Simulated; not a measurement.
**SF+ (triplet): PBE, BLYP, r2SCAN, B97M-V, PBE0, B3LYP, wB97M-V, B2PLYP over vertical gaps between states, def2-QZVPP**

How well do these functionals follow the top wave-function level for SF+ (triplet) over vertical gaps between states?

Computed with an electronic-structure code, Gaussian basis. Level: def2-QZVPP, all electrons in the functionals, frozen cores in the correlation of double hybrids and RPA.

Plan: PBE, BLYP, r2SCAN, B97M-V, PBE0, B3LYP, wB97M-V, B2PLYP, at charge 1, triplet; charge 1, singlet; charge 1, quintet.

2 further runs of the same task are left out: 2 set aside as unsound or not needed.

## Step 1: What is computed

The geometry is a PBE0/def2-TZVP stationary point (not a proven minimum).

2 atoms, charge 1, spin multiplicity 3.

Atoms are counted from 1 here; the program's logs count them from 0.

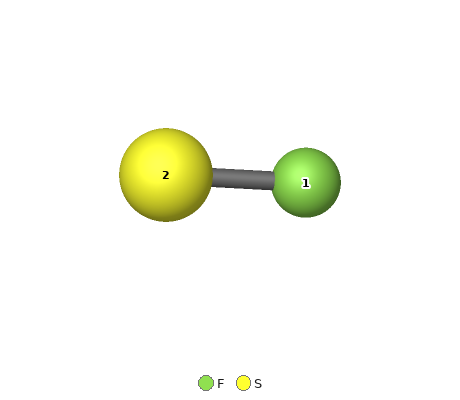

The geometry (fluorine green, sulfur yellow); atoms are numbered from 1 in the order of the file.

No dispersion term is added; B97M-V, wB97M-V hold VV10 nonlocal correlation. B3LYP takes the VWN-RPA correlation.

The geometry shown and the zero of energy belong to the point charge 1, triplet. The yardstick, UCCSD(T), and other wave-function levels (R restricted, U unrestricted, valence and pair active spaces) come from earlier runs.

## Step 2: PBE, charge 1, triplet

Input file in.yaml:

```yaml
crystal:
  periodic: [false, false, false]
  atoms:
    - {symbol: F, position_ang: [0.000000, 0.000000, 0.000000]}
    - {symbol: S, position_ang: [0.000000, 0.000000, 1.504000]}
basis:
  gaussian: {orbitals: "def2-QZVPP.json"}
total_charge: 1
magnetization: {spin_polarized: true, initial_magnetization: 2}
hamiltonian: {xc: {name: PBE}}
output: {orbitals: {seedname: orbitals}}
```

Started as:

```
> dft run in.yaml --threads 1 --pin off --events-out ev --progress --plain --max-ram 2393MiB
```

Standard output:

```text
Functional definition: PBE
  name "PBE"
  cite "Perdew, Burke & Ernzerhof, Phys. Rev. Lett. 77, 3865 (1996) doi:10.1103/PhysRevLett.77.3865"
  parent pbe
  parameter kappa = 0.804
  parameter beta = 0.06672455060314922
  exchange = pbe_x(kappa = kappa, mu = beta*pi^2/3)
  correlation = pbe_c(beta = beta)
511 factors; their error is unknown
mean field evaluation 1: about -13522.4562 eV, gradient 6.8e1 eV
mean field evaluation 2: about -13373.9575 eV, gradient 1.9e2 eV
mean field evaluation 4: about -13534.9007 eV, gradient 9.8e0 eV
mean field evaluation 8: about -13535.2323 eV, gradient 1.3e-2 eV
mean field evaluation 16: about -13535.2277 eV, gradient 3.2e-5 eV
mean field -13535.22769650 eV, -497.4104433394 hartree, gradient 3.2e-5 eV, S^2 2.003980; 0 other end points of the search recorded, 0 dependent functions left out
reference -13535.22772634 eV, -497.4104444360 hartree; 13, 11 occupied and 114, 116 virtual orbitals, 511 factors
Total energy: -13535.22772634 eV, -497.4104444360 hartree
```

Wall time 1.6 s (1 thread of Arm Neoverse V1, shared host).

From the report: ⟨S²⟩ of the determinant 2.004 (pure triplet: 2.00).

## Step 3: PBE, charge 1, singlet

Changes to in.yaml since step 2:

```diff
@@ -8,3 +8,3 @@
 total_charge: 1
-magnetization: {spin_polarized: true, initial_magnetization: 2}
+magnetization: {spin_polarized: true, initial_magnetization: 0}
 hamiltonian: {xc: {name: PBE}}
```

Same command.

Standard output:

```text
Functional definition: PBE
  name "PBE"
  cite "Perdew, Burke & Ernzerhof, Phys. Rev. Lett. 77, 3865 (1996) doi:10.1103/PhysRevLett.77.3865"
  parent pbe
  parameter kappa = 0.804
  parameter beta = 0.06672455060314922
  exchange = pbe_x(kappa = kappa, mu = beta*pi^2/3)
  correlation = pbe_c(beta = beta)
511 factors; their error is unknown
mean field evaluation 1: about -13520.3643 eV, gradient 6.8e1 eV
mean field evaluation 2: about -13371.8553 eV, gradient 1.9e2 eV
mean field evaluation 4: about -13532.7323 eV, gradient 1.6e1 eV
mean field evaluation 8: about -13533.4632 eV, gradient 6.7e0 eV
mean field evaluation 16: about -13533.6351 eV, gradient 1.9e-3 eV
mean field evaluation 32: about -13533.6396 eV, gradient 2.3e-1 eV
mean field evaluation 64: about -13534.4736 eV, gradient 7.5e0 eV
mean field -13534.87570764 eV, -497.3975079874 hartree, gradient 5.8e-6 eV, S^2 1.008225; 4 other end points of the search recorded, 0 dependent functions left out
reference -13534.87573589 eV, -497.3975090255 hartree; 12, 12 occupied and 115, 115 virtual orbitals, 511 factors
Total energy: -13534.87573589 eV, -497.3975090255 hartree
```

Wall time 6.5 s (1 thread of Arm Neoverse V1, shared host).

From the report: ⟨S²⟩ of the determinant 1.008 (pure singlet: 0.00). The determinant is far from a pure spin state, so its energy mixes those of several spin states (harmless only where they are near-degenerate, as at dissociation).

From charge 1, triplet: +0.352 eV.

## Step 4: PBE, charge 1, quintet

Changes to in.yaml since step 3:

```diff
@@ -8,3 +8,3 @@
 total_charge: 1
-magnetization: {spin_polarized: true, initial_magnetization: 0}
+magnetization: {spin_polarized: true, initial_magnetization: 4}
 hamiltonian: {xc: {name: PBE}}
```

The command is unchanged.

Standard output:

```text
Functional definition: PBE
  name "PBE"
  cite "Perdew, Burke & Ernzerhof, Phys. Rev. Lett. 77, 3865 (1996) doi:10.1103/PhysRevLett.77.3865"
  parent pbe
  parameter kappa = 0.804
  parameter beta = 0.06672455060314922
  exchange = pbe_x(kappa = kappa, mu = beta*pi^2/3)
  correlation = pbe_c(beta = beta)
511 factors; their error is unknown
mean field evaluation 1: about -13514.0963 eV, gradient 6.6e1 eV
mean field evaluation 2: about -13375.8318 eV, gradient 1.8e2 eV
mean field evaluation 4: about -13525.4324 eV, gradient 1.4e1 eV
mean field evaluation 8: about -13526.1807 eV, gradient 3.4e-2 eV
mean field evaluation 16: about -13522.8801 eV, gradient 2.3e1 eV
mean field evaluation 32: about -13526.1288 eV, gradient 3.0e0 eV
mean field -13526.17651627 eV, -497.0778186013 hartree, gradient 3.4e-5 eV, S^2 6.002352; 4 other end points of the search recorded, 0 dependent functions left out
reference -13526.17655032 eV, -497.0778198527 hartree; 14, 10 occupied and 113, 117 virtual orbitals, 511 factors
Total energy: -13526.17655032 eV, -497.0778198527 hartree
```

It took 4 s on 1 thread of Arm Neoverse V1, shared host.

From the report: ⟨S²⟩ of the determinant 6.002 (pure quintet: 6.00).

From charge 1, triplet: +9.051 eV.

## Step 5: BLYP, charge 1, triplet

Changes to in.yaml since step 4:

```diff
@@ -8,4 +8,3 @@
 total_charge: 1
-magnetization: {spin_polarized: true, initial_magnetization: 4}
-hamiltonian: {xc: {name: PBE}}
-output: {orbitals: {seedname: orbitals}}
+magnetization: {spin_polarized: true, initial_magnetization: 2}
+hamiltonian: {xc: {name: BLYP}}
```

The command is unchanged.

Standard output:

```text
Functional definition: BLYP
  name "BLYP"
  cite "Becke, Phys. Rev. A 38, 3098 (1988) doi:10.1103/PhysRevA.38.3098"
  cite "Lee, Yang & Parr, Phys. Rev. B 37, 785 (1988) doi:10.1103/PhysRevB.37.785"
  parameter beta = 0.0042
  parameter a = 0.04918
  parameter b = 0.132
  parameter c = 0.2533
  parameter d = 0.349
  exchange = b88_x(beta = beta)
  correlation = lyp_c(a = a, b = b, c = c, d = d)
511 factors; their error is unknown
mean field evaluation 1: about -13528.9702 eV, gradient 7.0e1 eV
mean field evaluation 2: about -13374.6165 eV, gradient 1.9e2 eV
mean field evaluation 4: about -13542.0519 eV, gradient 1.1e1 eV
mean field evaluation 8: about -13542.4640 eV, gradient 1.5e-2 eV
mean field evaluation 16: about -13542.4597 eV, gradient 3.3e-5 eV
mean field -13542.45970833 eV, -497.6762148721 hartree, gradient 3.3e-5 eV, S^2 2.003445; 0 other end points of the search recorded, 0 dependent functions left out
reference -13542.45992924 eV, -497.6762229904 hartree; 13, 11 occupied and 114, 116 virtual orbitals, 511 factors
Total energy: -13542.45992924 eV, -497.6762229904 hartree
```

Wall time 1.7 s (1 thread of Arm Neoverse V1, shared host).

From the report: ⟨S²⟩ of the determinant 2.003 (pure triplet: 2.00).

## Step 6: BLYP, charge 1, singlet

Changes to in.yaml since step 5:

```diff
@@ -8,3 +8,3 @@
 total_charge: 1
-magnetization: {spin_polarized: true, initial_magnetization: 2}
+magnetization: {spin_polarized: true, initial_magnetization: 0}
 hamiltonian: {xc: {name: BLYP}}
```

The command is unchanged.

Standard output, cut to the lines that bear on the results:

```text
Functional definition: BLYP
  name "BLYP"
  cite "Becke, Phys. Rev. A 38, 3098 (1988) doi:10.1103/PhysRevA.38.3098"
  cite "Lee, Yang & Parr, Phys. Rev. B 37, 785 (1988) doi:10.1103/PhysRevB.37.785"
[...]
511 factors; their error is unknown
[...]
mean field -13542.14757256 eV, -497.6647440943 hartree, gradient 3.0e-5 eV, S^2 1.007055; 5 other end points of the search recorded, 0 dependent functions left out
reference -13542.14779254 eV, -497.6647521784 hartree; 12, 12 occupied and 115, 115 virtual orbitals, 511 factors
Total energy: -13542.14779254 eV, -497.6647521784 hartree
```

Wall time 7.5 s (1 thread of Arm Neoverse V1, shared host).

From the report: ⟨S²⟩ of the determinant 1.007 (pure singlet: 0.00). The determinant is far from a pure spin state, so its energy mixes those of several spin states (harmless only where they are near-degenerate, as at dissociation).

From charge 1, triplet: +0.312 eV.

## Step 7: BLYP, charge 1, quintet

Changes to in.yaml since step 6:

```diff
@@ -8,3 +8,3 @@
 total_charge: 1
-magnetization: {spin_polarized: true, initial_magnetization: 0}
+magnetization: {spin_polarized: true, initial_magnetization: 4}
 hamiltonian: {xc: {name: BLYP}}
```

Same command.

Standard output:

```text
Functional definition: BLYP
  name "BLYP"
  cite "Becke, Phys. Rev. A 38, 3098 (1988) doi:10.1103/PhysRevA.38.3098"
  cite "Lee, Yang & Parr, Phys. Rev. B 37, 785 (1988) doi:10.1103/PhysRevB.37.785"
  parameter beta = 0.0042
  parameter a = 0.04918
  parameter b = 0.132
  parameter c = 0.2533
  parameter d = 0.349
  exchange = b88_x(beta = beta)
  correlation = lyp_c(a = a, b = b, c = c, d = d)
511 factors; their error is unknown
mean field evaluation 1: about -13520.2787 eV, gradient 6.8e1 eV
mean field evaluation 2: about -13377.5478 eV, gradient 1.9e2 eV
mean field evaluation 4: about -13528.4182 eV, gradient 3.0e1 eV
mean field evaluation 8: about -13533.1160 eV, gradient 2.8e-1 eV
mean field evaluation 16: about -13533.1122 eV, gradient 1.8e-5 eV
mean field evaluation 32: about -13530.1250 eV, gradient 2.2e1 eV
mean field -13533.11223037 eV, -497.3327013930 hartree, gradient 1.8e-5 eV, S^2 6.002518; 4 other end points of the search recorded, 0 dependent functions left out
reference -13533.11246194 eV, -497.3327099030 hartree; 14, 10 occupied and 113, 117 virtual orbitals, 511 factors
Total energy: -13533.11246194 eV, -497.3327099030 hartree
```

It took 3.6 s on 1 thread of Arm Neoverse V1, shared host.

From the report: ⟨S²⟩ of the determinant 6.003 (pure quintet: 6.00).

From charge 1, triplet: +9.347 eV.

## Step 8: r2SCAN, charge 1, triplet

Changes to in.yaml since step 7:

```diff
@@ -8,3 +8,3 @@
 total_charge: 1
-magnetization: {spin_polarized: true, initial_magnetization: 4}
-hamiltonian: {xc: {name: BLYP}}
+magnetization: {spin_polarized: true, initial_magnetization: 2}
+hamiltonian: {xc: {name: r2SCAN}}
```

Same command.

Standard output:

```text
Functional definition: r2SCAN
  name "r2SCAN"
  cite "Furness, Kaplan, Ning, Perdew & Sun, J. Phys. Chem. Lett. 11, 8208 (2020) doi:10.1021/acs.jpclett.0c02405"
  cite "Furness, Kaplan, Ning, Perdew & Sun, J. Phys. Chem. Lett. 11, 9248 (2020) doi:10.1021/acs.jpclett.0c03077"
  parent r2scan
  parameter k0 = 0.174
  parameter k1 = 0.065
  parameter a1 = 4.9479
  exchange = r2scan_x(k0 = k0, k1 = k1, a1 = a1)
  correlation = r2scan_c
511 factors; their error is unknown
mean field evaluation 1: about -13529.1679 eV, gradient 6.3e1 eV
mean field evaluation 2: about -13411.0484 eV, gradient 1.7e2 eV
mean field evaluation 4: about -13540.2884 eV, gradient 6.4e0 eV
mean field evaluation 8: about -13540.4190 eV, gradient 2.1e-1 eV
mean field evaluation 16: about -13540.4190 eV, gradient 2.4e-5 eV
mean field -13540.41902867 eV, -497.6012212781 hartree, gradient 2.4e-5 eV, S^2 2.010231; 0 other end points of the search recorded, 0 dependent functions left out
reference -13540.41903837 eV, -497.6012216346 hartree; 13, 11 occupied and 114, 116 virtual orbitals, 511 factors
Total energy: -13540.41903837 eV, -497.6012216346 hartree
```

It took 3.5 s on 1 thread of Arm Neoverse V1, shared host.

From the report: ⟨S²⟩ of the determinant 2.010 (pure triplet: 2.00).

## Step 9: r2SCAN, charge 1, singlet

Changes to in.yaml since step 8:

```diff
@@ -8,3 +8,3 @@
 total_charge: 1
-magnetization: {spin_polarized: true, initial_magnetization: 2}
+magnetization: {spin_polarized: true, initial_magnetization: 0}
 hamiltonian: {xc: {name: r2SCAN}}
```

Same command.

Standard output:

```text
Functional definition: r2SCAN
  name "r2SCAN"
  cite "Furness, Kaplan, Ning, Perdew & Sun, J. Phys. Chem. Lett. 11, 8208 (2020) doi:10.1021/acs.jpclett.0c02405"
  cite "Furness, Kaplan, Ning, Perdew & Sun, J. Phys. Chem. Lett. 11, 9248 (2020) doi:10.1021/acs.jpclett.0c03077"
  parent r2scan
  parameter k0 = 0.174
  parameter k1 = 0.065
  parameter a1 = 4.9479
  exchange = r2scan_x(k0 = k0, k1 = k1, a1 = a1)
  correlation = r2scan_c
511 factors; their error is unknown
mean field evaluation 1: about -13526.8719 eV, gradient 6.4e1 eV
mean field evaluation 2: about -13408.1670 eV, gradient 1.7e2 eV
mean field evaluation 4: about -13538.0592 eV, gradient 1.2e1 eV
mean field evaluation 8: about -13538.4201 eV, gradient 6.0e0 eV
mean field evaluation 16: about -13540.0378 eV, gradient 9.2e-3 eV
mean field evaluation 32: about -13539.7239 eV, gradient 7.1e0 eV
mean field -13540.03063555 eV, -497.5869480940 hartree, gradient 2.3e-5 eV, S^2 1.017770; 4 other end points of the search recorded, 0 dependent functions left out
reference -13540.03064509 eV, -497.5869484447 hartree; 12, 12 occupied and 115, 115 virtual orbitals, 511 factors
Total energy: -13540.03064509 eV, -497.5869484447 hartree
```

Wall time 13 s (1 thread of Arm Neoverse V1, shared host).

From the report: ⟨S²⟩ of the determinant 1.018 (pure singlet: 0.00). The determinant is far from a pure spin state, so its energy mixes those of several spin states (harmless only where they are near-degenerate, as at dissociation).

From charge 1, triplet: +0.388 eV.

## Step 10: r2SCAN, charge 1, quintet

Changes to in.yaml since step 9:

```diff
@@ -8,3 +8,3 @@
 total_charge: 1
-magnetization: {spin_polarized: true, initial_magnetization: 0}
+magnetization: {spin_polarized: true, initial_magnetization: 4}
 hamiltonian: {xc: {name: r2SCAN}}
```

Same command.

Standard output:

```text
Functional definition: r2SCAN
  name "r2SCAN"
  cite "Furness, Kaplan, Ning, Perdew & Sun, J. Phys. Chem. Lett. 11, 8208 (2020) doi:10.1021/acs.jpclett.0c02405"
  cite "Furness, Kaplan, Ning, Perdew & Sun, J. Phys. Chem. Lett. 11, 9248 (2020) doi:10.1021/acs.jpclett.0c03077"
  parent r2scan
  parameter k0 = 0.174
  parameter k1 = 0.065
  parameter a1 = 4.9479
  exchange = r2scan_x(k0 = k0, k1 = k1, a1 = a1)
  correlation = r2scan_c
511 factors; their error is unknown
mean field evaluation 1: about -13521.3244 eV, gradient 6.1e1 eV
mean field evaluation 2: about -13418.3956 eV, gradient 1.7e2 eV
mean field evaluation 4: about -13531.3901 eV, gradient 8.5e0 eV
mean field evaluation 8: about -13531.6361 eV, gradient 3.2e-2 eV
mean field evaluation 16: about -13531.6273 eV, gradient 5.6e-6 eV
mean field -13531.62730586 eV, -497.2781314240 hartree, gradient 4.9e-5 eV, S^2 6.005546; 1 other end points of the search recorded, 0 dependent functions left out
reference -13531.62731712 eV, -497.2781318376 hartree; 14, 10 occupied and 113, 117 virtual orbitals, 511 factors
Total energy: -13531.62731712 eV, -497.2781318376 hartree
```

Wall time 4.2 s (1 thread of Arm Neoverse V1, shared host).

From the report: ⟨S²⟩ of the determinant 6.006 (pure quintet: 6.00).

From charge 1, triplet: +8.792 eV.

## Step 11: B97M-V, charge 1, triplet

Changes to in.yaml since step 10:

```diff
@@ -8,3 +8,3 @@
 total_charge: 1
-magnetization: {spin_polarized: true, initial_magnetization: 4}
-hamiltonian: {xc: {name: r2SCAN}}
+magnetization: {spin_polarized: true, initial_magnetization: 2}
+hamiltonian: {xc: {name: B97M-V}}
```

The command is unchanged.

Standard output, cut to the lines that bear on the results:

```text
Functional definition: B97M-V
  name "B97M-V"
  cite "Mardirossian & Head-Gordon, J. Chem. Phys. 142, 074111 (2015) doi:10.1063/1.4907719"
  cite "Becke, J. Chem. Phys. 107, 8554 (1997) doi:10.1063/1.475007"
  cite "Vydrov & Van Voorhis, J. Chem. Phys. 133, 244103 (2010) doi:10.1063/1.3521275"
  # Of w^i u^j: cxij and so on, Table III.
[...]
  gx(w, u) = cx00 + cx01*u + cx02*u^2 + (cx10 + cx11*u)*w
  gss(w, u) = css00 + css02*u^2 + css10*w + (css32*w^3 + css42*w^4)*u^2
  gos(w, u) = cos00 + cos01*u + cos03*u^3 + cos10*w + cos32*w^3*u^2
[...]
      + integral(e_c_pw_mod_opposite_spin*gos(b97_w_opposite, b97_u_opposite)) + vv10(b, c)
511 factors; their error is unknown
[...]
mean field -13538.18770948 eV, -497.5192218103 hartree, gradient 1.3e-5 eV, S^2 2.007514; 0 other end points of the search recorded, 0 dependent functions left out
reference -13538.18775194 eV, -497.5192233704 hartree; 13, 11 occupied and 114, 116 virtual orbitals, 511 factors
Total energy: -13538.18775194 eV, -497.5192233704 hartree
```

Run time: 4.7 s. Hardware: 1 thread of Arm Neoverse V1, shared host.

From the report: ⟨S²⟩ of the determinant 2.008 (pure triplet: 2.00).

## Step 12: B97M-V, charge 1, singlet

Changes to in.yaml since step 11:

```diff
@@ -8,3 +8,3 @@
 total_charge: 1
-magnetization: {spin_polarized: true, initial_magnetization: 2}
+magnetization: {spin_polarized: true, initial_magnetization: 0}
 hamiltonian: {xc: {name: B97M-V}}
```

Same command.

Standard output, cut to the lines that bear on the results:

```text
Functional definition: B97M-V
  name "B97M-V"
  cite "Mardirossian & Head-Gordon, J. Chem. Phys. 142, 074111 (2015) doi:10.1063/1.4907719"
  cite "Becke, J. Chem. Phys. 107, 8554 (1997) doi:10.1063/1.475007"
  cite "Vydrov & Van Voorhis, J. Chem. Phys. 133, 244103 (2010) doi:10.1063/1.3521275"
  # Of w^i u^j: cxij and so on, Table III.
[...]
  gx(w, u) = cx00 + cx01*u + cx02*u^2 + (cx10 + cx11*u)*w
  gss(w, u) = css00 + css02*u^2 + css10*w + (css32*w^3 + css42*w^4)*u^2
  gos(w, u) = cos00 + cos01*u + cos03*u^3 + cos10*w + cos32*w^3*u^2
[...]
      + integral(e_c_pw_mod_opposite_spin*gos(b97_w_opposite, b97_u_opposite)) + vv10(b, c)
511 factors; their error is unknown
[...]
mean field -13537.72972597 eV, -497.5023912264 hartree, gradient 2.7e-5 eV, S^2 1.009216; 4 other end points of the search recorded, 0 dependent functions left out
reference -13537.72976663 eV, -497.5023927210 hartree; 12, 12 occupied and 115, 115 virtual orbitals, 511 factors
Total energy: -13537.72976663 eV, -497.5023927210 hartree
```

Wall time 19 s (1 thread of Arm Neoverse V1, shared host).

From the report: ⟨S²⟩ of the determinant 1.009 (pure singlet: 0.00). The determinant is far from a pure spin state, so its energy mixes those of several spin states (harmless only where they are near-degenerate, as at dissociation).

From charge 1, triplet: +0.458 eV.

## Step 13: B97M-V, charge 1, quintet

Changes to in.yaml since step 12:

```diff
@@ -8,3 +8,3 @@
 total_charge: 1
-magnetization: {spin_polarized: true, initial_magnetization: 0}
+magnetization: {spin_polarized: true, initial_magnetization: 4}
 hamiltonian: {xc: {name: B97M-V}}
```

Same command.

Standard output, cut to the lines that bear on the results:

```text
Functional definition: B97M-V
  name "B97M-V"
  cite "Mardirossian & Head-Gordon, J. Chem. Phys. 142, 074111 (2015) doi:10.1063/1.4907719"
  cite "Becke, J. Chem. Phys. 107, 8554 (1997) doi:10.1063/1.475007"
  cite "Vydrov & Van Voorhis, J. Chem. Phys. 133, 244103 (2010) doi:10.1063/1.3521275"
  # Of w^i u^j: cxij and so on, Table III.
[...]
  gx(w, u) = cx00 + cx01*u + cx02*u^2 + (cx10 + cx11*u)*w
  gss(w, u) = css00 + css02*u^2 + css10*w + (css32*w^3 + css42*w^4)*u^2
  gos(w, u) = cos00 + cos01*u + cos03*u^3 + cos10*w + cos32*w^3*u^2
[...]
      + integral(e_c_pw_mod_opposite_spin*gos(b97_w_opposite, b97_u_opposite)) + vv10(b, c)
511 factors; their error is unknown
[...]
mean field -13529.08559167 eV, -497.1847251502 hartree, gradient 2.9e-6 eV, S^2 6.005438; 4 other end points of the search recorded, 0 dependent functions left out
reference -13529.08563886 eV, -497.1847268845 hartree; 14, 10 occupied and 113, 117 virtual orbitals, 511 factors
Total energy: -13529.08563886 eV, -497.1847268845 hartree
```

Run time: 13 s. Hardware: 1 thread of Arm Neoverse V1, shared host.

From the report: ⟨S²⟩ of the determinant 6.005 (pure quintet: 6.00).

From charge 1, triplet: +9.102 eV.

## Step 14: PBE0, charge 1, triplet

Changes to in.yaml since step 13:

```diff
@@ -8,3 +8,4 @@
 total_charge: 1
-magnetization: {spin_polarized: true, initial_magnetization: 4}
-hamiltonian: {xc: {name: B97M-V}}
+magnetization: {spin_polarized: true, initial_magnetization: 2}
+hamiltonian: {xc: {name: PBE0}}
+output: {orbitals: {seedname: orbitals}}
```

The command is unchanged.

Standard output:

```text
Functional definition: PBE0
  name "PBE0"
  cite "Adamo & Barone, J. Chem. Phys. 110, 6158 (1999) doi:10.1063/1.478522"
  cite "Perdew, Burke & Ernzerhof, Phys. Rev. Lett. 77, 3865 (1996) doi:10.1103/PhysRevLett.77.3865"
  parent pbe
  parameter a = 0.25
  parameter kappa = 0.804
  parameter beta = 0.06672455060314922
  exchange = (1 - a)*pbe_x(kappa = kappa, mu = beta*pi^2/3) + a*exact_x
  correlation = pbe_c(beta = beta)
559 factors; their error is unknown
mean field evaluation 1: about -13526.2026 eV, gradient 5.9e1 eV
mean field evaluation 2: about -13454.8321 eV, gradient 1.5e2 eV
mean field evaluation 4: about -13535.8221 eV, gradient 3.0e0 eV
mean field evaluation 8: about -13535.8446 eV, gradient 4.4e-2 eV
mean field evaluation 16: about -13535.8586 eV, gradient 1.7e-5 eV
mean field -13535.85857989 eV, -497.4336278764 hartree, gradient 1.7e-5 eV, S^2 2.007319; 0 other end points of the search recorded, 0 dependent functions left out
reference -13535.85860179 eV, -497.4336286814 hartree; 13, 11 occupied and 114, 116 virtual orbitals, 559 factors
Total energy: -13535.85860179 eV, -497.4336286814 hartree
```

It took 2 s on 1 thread of Arm Neoverse V1, shared host.

From the report: ⟨S²⟩ of the determinant 2.007 (pure triplet: 2.00).

[end of part 1 of 2]
